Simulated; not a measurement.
## PtS2 (P-3m1): free strain along a against strain, fitted and tested on a withheld row

System: PtS2 (P-3m1), 2 S and 1 Pt in the cell. From the study “PtS2 (P-3m1) under uniaxial strain along c”.

Method: DFT PBE+D3(BJ), scalar-relativistic, plane waves, PAW; PAW set soft_1. Settings shared by all rows: cutoff 420 eV. Spin-orbit coupling is left out, which can matter for the heavy elements here. Only the zone centre was solved, so an instability at another wavevector cannot show here.

Stress is positive in compression; energies are extrapolated to zero smearing, and E0 is that at rest; the edges not held and the atoms are relaxed in each cell.

Computed values, one withheld:

```csv
strain (%),free strain along a (%)
-4,0.4792
-3,0.3472
-2,?
-1,0.1077
0,0.0000
1,-0.1035
2,-0.2020
3,-0.2958
4,-0.3855
```

What free strain along a should the row at strain = -2 % hold? Fit a suitable law to the other rows.

**Law.** A free edge answers a strain in proportion at first, so a cubic holds the ratio and its change. In symbols, y = c0 + c1 x + c2 x² + c3 x³, both in %, with free strain along a in %.

**Fit.** Least squares on 8 rows gives c0 = -7.0941e-4, c1 = -0.105865, c2 = 0.0029612 and c3 = -1.3989e-4.

```csv
strain (%),computed,fit,computed − fit
-4,0.4792,0.47908,0.00012
-3,0.3472,0.34731,-0.00011
-1,0.1077,0.10826,-0.00056
0,0.0000,-0.00071,0.00071
1,-0.1035,-0.10375,0.00025
2,-0.2020,-0.20171,-0.00029
3,-0.2958,-0.29543,-0.00037
4,-0.3855,-0.38574,0.00024
```

At zero strain the ratio is −c1 = 0.106, the Poisson ratio for this pair of directions.

**Prediction.** At strain = -2 % the law predicts 0.22398 %. The computed value is 0.2236 %, 0.00038 below the prediction (0.2 % of it). The row lies between fitted rows, so this is an interpolation. The miss is about equal to the rms residual of the fit, 0.00038.

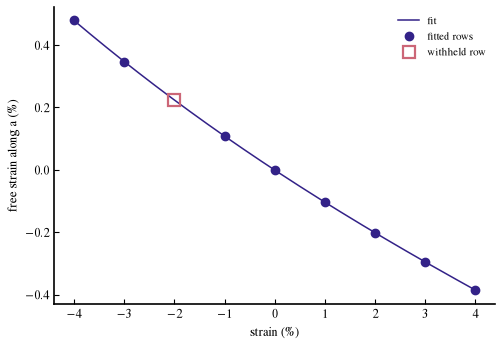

The rows, the fitted law and the withheld row.

Measured cost of this study's runs, whether or not they are used above (PBE+D3(BJ), PtS2, 3 atoms, cutoff 420 eV), all on 4 threads of Arm Neoverse V1, shared host:

| run | k-mesh | runs | wall time |
| --- | --- | --- | --- |
| cell relaxation | 6×6×4 | 1 | 2.9 s |
| cell relaxation | 12×12×8 | 10 | 4.8 to 24 s each |
| DFPT phonons | 12×12×8 | 9 | 32 to 37 s each |

[Logs are printed without paths, hosts, clocks, repeated set-up lines and the standing remarks that a program may print on its own settings, such as how far it seeks lower states.]

[Hosts, paths, dates, database ids (printed as entryN), source tags and the programs' standing remarks are cut or masked in the printed files.]
